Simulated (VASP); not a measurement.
# Bands of TiSi₂ along high-symmetry lines, by element

Zhiqinite (TiSi₂) in the orthorhombic space group Fddd, a = 4.733 Å, b = 8.139 Å and c = 8.415 Å. Computed with LDA in VASP (6 × 6 × 6 k-points). The size of the dots shows how much of each state lies on each element, as shares of the weight projected on atoms.

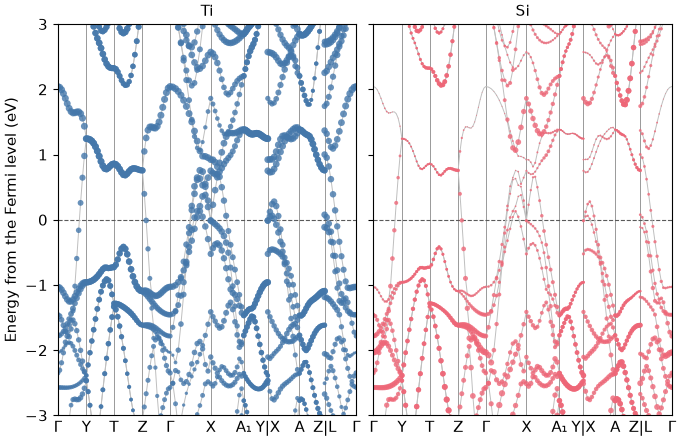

Within 0.3 eV of the Fermi level the states on these lines have 84 % of their weight on Ti and 16 % on Si.

Run time: 2.5 min on 4 MPI ranks of AMD EPYC 7R43 (Zen 3), shared host (VASP, SCF and bands, LDA, TiSi2, 6 atoms, k-mesh 6×6×6, cutoff 400 eV).
